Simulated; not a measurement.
## Geometry relaxation, with input and output: AlTl₃

- system: AlTl₃ (Pm-3m, 8 atoms in the cell)
- method: DFT r2SCAN, scalar-relativistic, plane waves, PAW, no spin polarisation

The structure derives from a Materials Project entry. It belongs to a series of runs on one base structure; here: 6 of 6 Cu sites taken by Tl, cell and atoms relaxed. Figures and captions count atoms from 1; the log counts them from 0 in places.

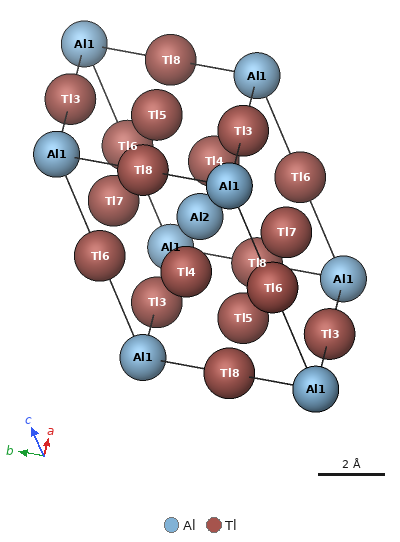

Fig. 1: The structure as given in the input (spheres-only view of the cell of the calculation, seen at an oblique angle; atoms are numbered from 1 in the order of the input). An atom can appear more than once, as a periodic image.

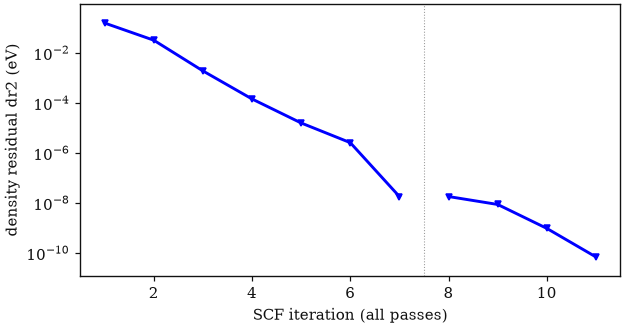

Fig. 2: Convergence of the self-consistent field: density residual dr2 against the SCF iteration. The dotted lines part the SCF passes of the relaxation: geometry steps, rejected trials and re-solves on a re-selected basis. The passes take 7 and 4 iterations.

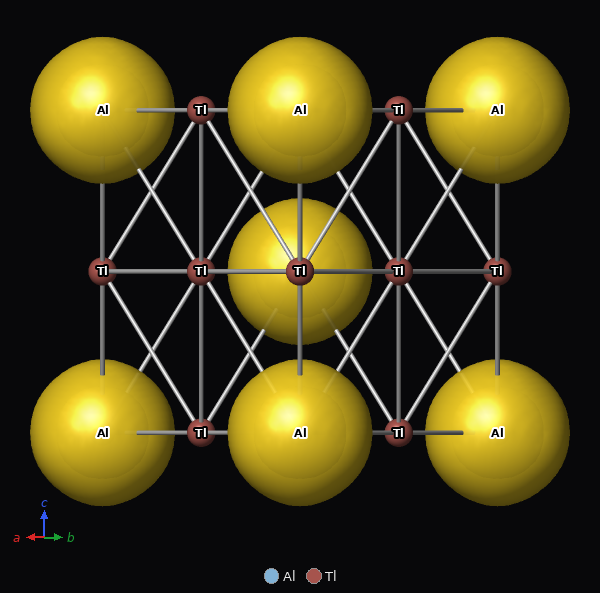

Fig. 3: Isosurface of the electron localisation function at 0.65 (yellow), seen along [110]. Only the valence region is drawn (cores and ρ < 0.01 e/Å³ removed). Sticks mark near contacts. The outline is the calculation cell. Profiles from the grid: Al–Tl (3.37 Å): the ELF is about 0.30 at the midpoint; no localised pair between them. Tl–Tl (3.37 Å): the ELF is about 0.15 at the midpoint (no shared electron pair). In a PAW calculation such maps are meaningful between the atoms, not at the nuclei.

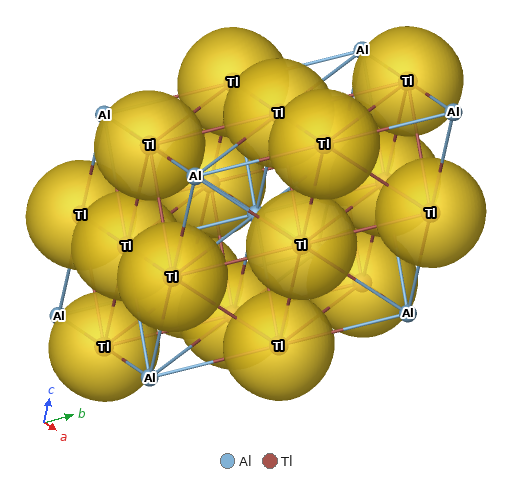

Fig. 4: Isosurface of the valence pseudo-density at 0.2 e/Å³ (yellow), seen slightly off an axis. Sticks mark near contacts. The outline is the calculation cell. At this value the density breaks into separate islands; it holds about 80 % of the electrons treated as valence (semicore included). It is pinched off along the Al–Tl (3.37 Å) and Tl–Tl (3.37 Å) contacts. On the grid the lowest density along these lines, outside the cores, is 0.12 e/Å³ (Al–Tl, 3.37 Å) and 0.12 e/Å³ (Tl–Tl, 3.37 Å).

The input and output of the run follow.

**The input**
```yaml
crystal:
  lattice:
    - [-4.7726826423, 4.7726826423, 0.0]
    - [0.0, 4.7726826423, -4.7726826423]
    - [-4.7726826423, 0.0, -4.7726826423]
  atoms:
    - { symbol: Al, position: [0.0, 0.0, 0.0] }
    - { symbol: Al, position: [0.5, 0.5, 0.5] }
    - { symbol: Tl, position: [0.5, 0.0, 0.0] }
    - { symbol: Tl, position: [0.0, 0.5, 0.5] }
    - { symbol: Tl, position: [0.5, 0.5, 0.0] }
    - { symbol: Tl, position: [0.0, 0.0, 0.5] }
    - { symbol: Tl, position: [0.5, 0.0, 0.5] }
    - { symbol: Tl, position: [0.0, 0.5, 0.0] }
basis:
  ecutwfc: 500
kpoints:
  mp_grid: { grid: [8, 8, 8] }
hamiltonian:
  xc: r2scan
scf:
  occupations: { method: gaussian, width: 0.1 }
output:
  forces: true
  stress: true
  eigenvalues: true
  write_density: true
  write_potential: true
  elf: true
  volumetric_format: npy
relax:
  adjacent_minimum: "off"
  f_tol: 0.015
  max_steps: 60
  cell: { stress_tol: 0.15 }
```

Run as:
```bash
dft run input.yaml --threads 1 --pin off --max-ram 2560MiB --backend cpu --events-out ev --progress --plain --runs-dir out
```

**Output**
```
Engine: dft, x86_64-unknown-linux-gnu
Pseudopotentials: kind: paw
Pseudopotential: Al, paw, valence charge 3, recommended cutoff 500 eV (meta_gga), Al.paw
Pseudopotential: Tl, paw, valence charge 13, recommended cutoff 500 eV (meta_gga), Tl.paw
Functional definition: r2SCAN
  parameter k0 = 0.174
  parameter k1 = 0.065
  parameter a1 = 4.9479
  exchange = r2scan_x(k0 = k0, k1 = k1, a1 = a1)
  correlation = r2scan_c
Crystal: 8 atoms, lattice volume = 217.429 Å³
Basis set: ecut = 500 eV, 5577 PW (Γ), exchange–correlation on 200×200×200 points (64 copies of the dense FFT grid, shifted against one another)
Bands: 51, of which v1, the nominal top of the filled ones, is band 42 counted from 1 (41 counted from 0)
Symmetry: 96 space group operations
Space group: Pm-3m (ITA 221), of the structure as read, at distance tolerance 6.0e-5 Å
k-points: 29 of 512
Non-local potential: Al, projectors of the file, l = 0: 2, l = 1: 2, l = 2: 1
Non-local potential: Tl, projectors of the file, l = 0: 2, l = 1: 2, l = 2: 2, l = 3: 1
PAW form: soft (Blöchl's): semilocal exchange-correlation on the pseudo side does not see the compensation charge
PAW frozen core: Al, regenerated for the run's functional (the file was generated under x = pbe(κ = 0.804, μ = 0.2195149727645171), c = pbe(β = 0.06672455060314922))
PAW frozen core: Tl, regenerated for the run's functional (the file was generated under x = pbe(κ = 0.804, μ = 0.2195149727645171), c = pbe(β = 0.06672455060314922))
PAW one-centre angular grid: Al, 302 points (default); XC on 160 Gauss nodes
PAW one-centre angular grid: Tl, 590 points (default); XC on 160 Gauss nodes
Initial density: superposition of atomic densities (neutral atoms: chi_scale 0, normalization atom), corrected by the library's trained network
Initial wavefunctions: pseudopotential atomic-orbital guess
Functional: x = r2scan, c = r2scan; τ floored in thin density (d = 2e-4 eV/Å³)
SCF iter   1: F=—  HF=-69830.401740 eV  |F-HF|=—  |Δ(HF+E_count)|=         —  Δρ=8.45e-3  dr2=1.60e-1  dr2_τ=4.62e-2  ethr=1.77e-3  ⟨swp⟩=6.1  Hψ=5931  notcnv=0  defer=1
preconditioner: auto → Kerker (q_TF=auto, 2.328 Å⁻¹)  [metal: Δε(μ)=0.005 eV  Ē_g=12.318 eV  σ=0.100 eV  W_gap=0.03  n_scr=58 (ndim 8)  ℏωp=23.1 eV  f_vac=0.000  D(μ)=3.84/eV (n_scr^D=14)]
SCF iter   2: F=—  HF=-69830.387037 eV  |F-HF|=—  |Δ(HF+E_count)|=   1.47e-2  Δρ=3.50e-3  dr2=3.29e-2  dr2_τ=2.08e-3  ethr=1.90e-4  ⟨swp⟩=3.0  Hψ=3045  notcnv=0  defer=39
SCF iter   3: F=—  HF=-69830.378420 eV  |F-HF|=—  |Δ(HF+E_count)|=   8.62e-3  Δρ=6.93e-4  dr2=1.95e-3  dr2_τ=1.38e-5  ethr=3.91e-5  ⟨swp⟩=2.0  Hψ=2624  notcnv=0  defer=39
SCF iter   4: F=—  HF=-69830.378715 eV  |F-HF|=—  |Δ(HF+E_count)|=   2.96e-4  Δρ=2.26e-4  dr2=1.47e-4  dr2_τ=1.10e-6  ethr=2.32e-6  ⟨swp⟩=2.6  Hψ=2625  notcnv=0  defer=39
SCF iter   5: F=—  HF=-69830.378788 eV  |F-HF|=—  |Δ(HF+E_count)|=   7.27e-5  Δρ=6.04e-5  dr2=1.61e-5  dr2_τ=2.91e-7  ethr=1.75e-7  ⟨swp⟩=2.5  Hψ=2305  notcnv=0  defer=39
SCF iter   6: F=—  HF=-69830.378734 eV  |F-HF|=—  |Δ(HF+E_count)|=   5.39e-5  Δρ=2.40e-5  dr2=2.63e-6  dr2_τ=5.63e-8  ethr=1.92e-8  ⟨swp⟩=2.0  Hψ=1762  notcnv=0  defer=44
SCF iter   7: F=-69830.378735 eV  HF=-69830.378735 eV  |F-HF|=9.34e-9  |Δ(HF+E_count)|=   1.03e-6  Δρ=2.89e-6  dr2=1.84e-8  dr2_τ=5.12e-10  ethr=1.19e-10  ⟨swp⟩=11.2  Hψ=10586  notcnv=0
SCF 1 converged in 7 iterations: F = -69830.378735 eV  dr2 = 1.84e-8
  greatest PAW one-centre occupation: 0.960 electrons in one spin orbital (limit 2), on the Tl atom at site 7 (counted from 0), in its partial waves of l = 2
relax step   1: F+E_penalty+E_count = -69830.37873530 eV  Δ(F+E_penalty+E_count) = +0.000e0 eV  max|allowed force component| = 8.645e-29 eV/Å  Δτ_max = 0.0000 Å  P = +0.003 GPa  Ω = 217.429 Å³  (7 SCF iters, dr2 threshold 1.00e-7 eV, accepted)
Initial density: handed on by an earlier stage of this run
Initial wavefunctions: pseudopotential atomic-orbital guess (no wavefunctions were taken with the density)
iter 1 solved again at ethr=1.13e-9 eV; its pass at ethr=3.10e-3 eV (dr2=9.45e-7 eV) is discarded
SCF iter   1: F=—  HF=-69830.378736 eV  |F-HF|=—  |Δ(HF+E_count)|=         —  Δρ=2.90e-6  dr2=1.84e-8  dr2_τ=5.05e-10  ethr=1.13e-9  ⟨swp⟩=4.4  Hψ=11443  notcnv=0
preconditioner: auto → Kerker (q_TF=auto, 2.328 Å⁻¹)  [metal: Δε(μ)=0.011 eV  Ē_g=12.151 eV  σ=0.100 eV  W_gap=0.06  n_scr=58 (ndim 8)  ℏωp=23.1 eV  f_vac=0.000  D(μ)=3.79/eV (n_scr^D=14)]
SCF iter   2: F=—  HF=-69830.378735 eV  |F-HF|=—  |Δ(HF+E_count)|=   5.61e-7  Δρ=1.84e-6  dr2=8.87e-9  dr2_τ=1.23e-10  ethr=2.19e-11  ⟨swp⟩=2.1  Hψ=2398  notcnv=0
SCF iter   3: F=—  HF=-69830.378735 eV  |F-HF|=—  |Δ(HF+E_count)|=   6.33e-9  Δρ=5.02e-7  dr2=9.81e-10  dr2_τ=2.52e-11  ethr=1.06e-11  ⟨swp⟩=2.1  Hψ=1980  notcnv=0
SCF iter   4: F=-69830.378735 eV  HF=-69830.378735 eV  |F-HF|=1.46e-11  |Δ(HF+E_count)|=  8.00e-10  Δρ=1.50e-7  dr2=7.06e-11  dr2_τ=3.04e-12  ethr=1.00e-12  ⟨swp⟩=7.2  Hψ=7307  notcnv=0
SCF 2 converged in 4 iterations: F = -69830.378735 eV  dr2 = 7.06e-11
  greatest PAW one-centre occupation: 0.960 electrons in one spin orbital (limit 2), on the Tl atom at site 3 (counted from 0), in its partial waves of l = 2
relax step   2: F+E_penalty+E_count = -69830.37873530 eV  Δ(F+E_penalty+E_count) = -3.653e-9 eV  max|allowed force component| = 6.383e-29 eV/Å  Δτ_max = 0.0000 Å  P = +0.003 GPa  Ω = 217.429 Å³  stress off target by 3.00e-3 GPa  SCF on the basis re-selected at this cell (its energy is not comparable with the rows above)  (4 SCF iters)
basis re-selected at this cell: Δ(F+E_penalty+E_count) = -3.653e-9 eV, ΔP = +0.000 GPa vs the last step (what re-selecting the basis moved, of the pressure what is left beyond the Pulay correction that the steps carried, after the strain that the cell walked since its last selection, with what the two solves' SCF thresholds leave and, on support functions, any second-order correction that the steps lacked; it is no measure of the basis error at this ecutwfc). This SCF's stress stands 3.00e-3 GPa from its target on what of the cell is left free (relax.cell.stress_tol is 1.50e-1 GPa) and its largest allowed force component is 6.38e-29 eV/Å (relax.f_tol is 1.50e-2 eV/Å): within both
SCF converged after 4 iterations
Free energy (F): -69830.378735 eV
Harris-Foulkes:  -69830.378735 eV  (|F-HF|=1.46e-11)
Internal energy: -69830.359789 eV  (E = F + TS)
E sigma→0 (E₀):  -69830.369262 eV
Entropy (-TS):   -0.018946 eV (-2.368 meV/atom)
Fermi energy:    9.245618 eV
--- Per-component energies (eV) ---
  E_band       = -48.096473
  E_kinetic    = 2046.629493
  E_local      = -6026.415102  (includes V_loc(G=0)·N_el)
  E_nonlocal   = 1924.666748
  E_hartree    = 2308.045450
  E_xc         = -1380.125149
  E_vxc        = -996.366797  (∫ρ·V_xc dr)
  E_paw        = -62098.722948  (= ΣΔE_a)
  E_vpaw       = -1687.539673  (= ΣTr[D̂ρ^β])
  E_aug_tail   = 0.000101  (compensation charges beyond the density's cutoff)
  E_vtau       = 74.838216  (kinetic-family band-sum trace: ∫τ·v_τ [+ j·A + Jᵃ·Aᵃ] dr)
  E_ewald      = -6610.556732
  E_core_change = 6.118350  (= ΣΔE_core)
  E_smearing   = -0.018946  (= −TS)
  E_closure    = 0.000000  (closes the sum)
  Σ components = -69830.378735   (vs F -69830.378735, Δ=0.00e0)
--- Forces (eV/Å), atoms counted from 1 ---
  atom   1  Al    -0.00000000    -0.00000000     0.00000000
  atom   2  Al    -0.00000000    -0.00000000    -0.00000000
  atom   3  Tl    -0.00000000    -0.00000000    -0.00000000
  atom   4  Tl    -0.00000000    -0.00000000    -0.00000000
  atom   5  Tl    -0.00000000    -0.00000000    -0.00000000
  atom   6  Tl    -0.00000000    -0.00000000    -0.00000000
  atom   7  Tl    -0.00000000     0.00000000    -0.00000000
  atom   8  Tl    -0.00000000     0.00000000    -0.00000000
  max |Σ_I F_I| component: 4.93e-28 eV/Å
--- Stress (GPa, compression-positive) ---
        0.002995      -0.000000      -0.000000
       -0.000000       0.002995       0.000000
       -0.000000      -0.000000       0.002995
  P = ⅓ Tr σ = 0.0030 GPa (0.030 kbar)
--- Band table (eV; the first three rows and the last of 29) ---
  k-point 0: bands = ["-3.2903", "-3.2414", "-3.2414", "-3.2414", "-3.1421", "-3.1221", "-3.1221", "-3.1221", "-2.9864", "-2.9864", "-2.9524", "-2.9524", "-2.9524", "-2.6797", "-2.6797", "-2.6797", "-2.6656", "-2.6656", "-2.6656", "-2.5926", "-2.5926", "-2.5528", "-2.5528", "-2.3640", "-2.3609", "-2.3609", "-2.3609", "-2.3001", "-2.3001", "-2.3001", "-1.1219", "3.5607", "3.5607", "3.5607", "5.5414", "5.5414", "5.6595", "6.0749", "6.0749", "6.0749", "6.1275", "7.1884", "7.1884", "7.1884", "7.3267", "13.1146", "13.1146", "13.1146", "13.8763", "13.8763", "13.8763"]
  k-point 1: bands = ["-3.2716", "-3.2303", "-3.2233", "-3.2233", "-3.1305", "-3.1193", "-3.0997", "-3.0997", "-2.9751", "-2.9751", "-2.9522", "-2.9522", "-2.9306", "-2.6952", "-2.6890", "-2.6772", "-2.6772", "-2.6617", "-2.6617", "-2.5986", "-2.5986", "-2.5602", "-2.5602", "-2.3873", "-2.3873", "-2.3796", "-2.3597", "-2.3247", "-2.3247", "-2.3112", "-1.0348", "3.0318", "3.5370", "3.5370", "5.1719", "5.1719", "5.2262", "6.2721", "6.2721", "6.4361", "6.4389", "7.0623", "7.6918", "7.6918", "8.2063", "12.6609", "12.9025", "12.9025", "13.4969", "13.4969", "13.9979"]
  k-point 2: bands = ["-3.2360", "-3.1826", "-3.1749", "-3.1749", "-3.1387", "-3.0709", "-3.0491", "-3.0491", "-2.9424", "-2.9424", "-2.9408", "-2.9408", "-2.8681", "-2.7554", "-2.7408", "-2.6698", "-2.6698", "-2.6495", "-2.6495", "-2.6164", "-2.6164", "-2.5816", "-2.5816", "-2.4573", "-2.4573", "-2.4393", "-2.3927", "-2.3927", "-2.3562", "-2.3266", "-0.7698", "2.0606", "3.5136", "3.5136", "4.5850", "4.5850", "4.9451", "5.7758", "6.8094", "6.8094", "7.1251", "8.5988", "8.5988", "8.6300", "9.1835", "11.7776", "11.9217", "11.9217", "13.6818", "13.6818", "14.3550"]
  k-point 28: bands = ["-3.1000", "-3.1000", "-3.0174", "-3.0174", "-2.9725", "-2.9725", "-2.9007", "-2.9007", "-2.8916", "-2.8916", "-2.7976", "-2.7976", "-2.7913", "-2.7913", "-2.7724", "-2.7724", "-2.7670", "-2.7670", "-2.7515", "-2.7515", "-2.6190", "-2.6190", "-2.6153", "-2.6153", "-2.6061", "-2.6061", "-2.5295", "-2.5295", "-2.4323", "-2.4323", "1.0076", "1.0076", "1.5926", "1.5926", "4.4402", "4.4402", "5.4917", "5.4917", "9.4060", "9.4060", "9.4128", "9.4128", "9.9247", "9.9247", "9.9831", "9.9831", "12.5019", "12.5019", "12.7396", "12.7396", "13.4757"]
--- Relaxed structure (1 steps of the walk, 1 accepted, 1 SCFs on fresh bases) ---
  F+E_penalty+E_count = -69830.37873530 eV   max|allowed force component| = 6.383e-29 eV/Å   (the final SCF, on the basis selected at the relaxed cell)
  cell:  # Å, volume = 217.4291 Å³
    - [-4.7726826423, 4.7726826423, 0.0]
    - [0.0, 4.7726826423, -4.7726826423]
    - [-4.7726826423, 0.0, -4.7726826423]
  atoms:
    - { symbol: Al, position: [0.0, 0.0, -0.0] }
    - { symbol: Al, position: [0.5, 0.5, 0.5] }
    - { symbol: Tl, position: [0.5, 0.0, 0.0] }
    - { symbol: Tl, position: [0.0, 0.5, 0.5] }
    - { symbol: Tl, position: [0.5, 0.5, 0.0] }
    - { symbol: Tl, position: [0.0, 0.0, 0.5] }
    - { symbol: Tl, position: [0.5, 0.0, 0.5] }
    - { symbol: Tl, position: [0.0, 0.5, 0.0] }
```

**Trajectory as extended XYZ (Å, eV, eV/Å), 2 frames, from step=1 to step=2**
```
8
Lattice="-4.7727 4.7727 0.0000 0.0000 4.7727 -4.7727 -4.7727 0.0000 -4.7727" Properties=species:S:1:pos:R:3:forces:R:3 step=1 energy=-69830.37874 pressure_GPa=0.00
Al    0.0000    0.0000    0.0000    0.0000   0.0000   0.0000
Al   -4.7727    4.7727   -4.7727    0.0000   0.0000   0.0000
Tl   -2.3863    2.3863    0.0000    0.0000   0.0000   0.0000
Tl   -2.3863    2.3863   -4.7727    0.0000   0.0000   0.0000
Tl   -2.3863    4.7727   -2.3863    0.0000   0.0000   0.0000
Tl   -2.3863    0.0000   -2.3863    0.0000   0.0000   0.0000
Tl   -4.7727    2.3863   -2.3863    0.0000   0.0000   0.0000
Tl    0.0000    2.3863   -2.3863    0.0000   0.0000   0.0000
8
Lattice="-4.7727 4.7727 0.0000 0.0000 4.7727 -4.7727 -4.7727 0.0000 -4.7727" Properties=species:S:1:pos:R:3:forces:R:3 step=2 energy=-69830.37874 pressure_GPa=0.00
Al    0.0000    0.0000    0.0000    0.0000   0.0000   0.0000
Al   -4.7727    4.7727   -4.7727    0.0000   0.0000   0.0000
Tl   -2.3863    2.3863    0.0000    0.0000   0.0000   0.0000
Tl   -2.3863    2.3863   -4.7727    0.0000   0.0000   0.0000
Tl   -2.3863    4.7727   -2.3863    0.0000   0.0000   0.0000
Tl   -2.3863    0.0000   -2.3863    0.0000   0.0000   0.0000
Tl   -4.7727    2.3863   -2.3863    0.0000   0.0000   0.0000
Tl    0.0000    2.3863   -2.3863    0.0000   0.0000   0.0000
```

**Summary**

| quantity | value |
| --- | --- |
| outcome | converged |
| space group (tolerance 0.01 Å) | Pm-3m (221) |
| electrons treated | 84 |
| free energy | −69830.3787 eV |
| Fermi energy | 9.246 eV |
| gap on the k-point mesh | none (metallic) |
| pressure | 0.00 GPa |
| final volume | 217.43 Å³ |
| largest force (length of the vector) at the end | under 0.001 eV/Å |
| final cell | a = 6.750 Å, b = 6.750 Å, c = 6.750 Å, α = 60.00°, β = 60.00°, γ = 60.00° |
| hardware | 1 thread of Intel Xeon @ 2.50GHz (Skylake/Cascade Lake), 189 GiB of memory available, shared host |
| wall time | 2.6 min |
| peak memory | 1.1 GiB |

**Remarks**

Spin–orbit coupling is left out, which matters for Tl.
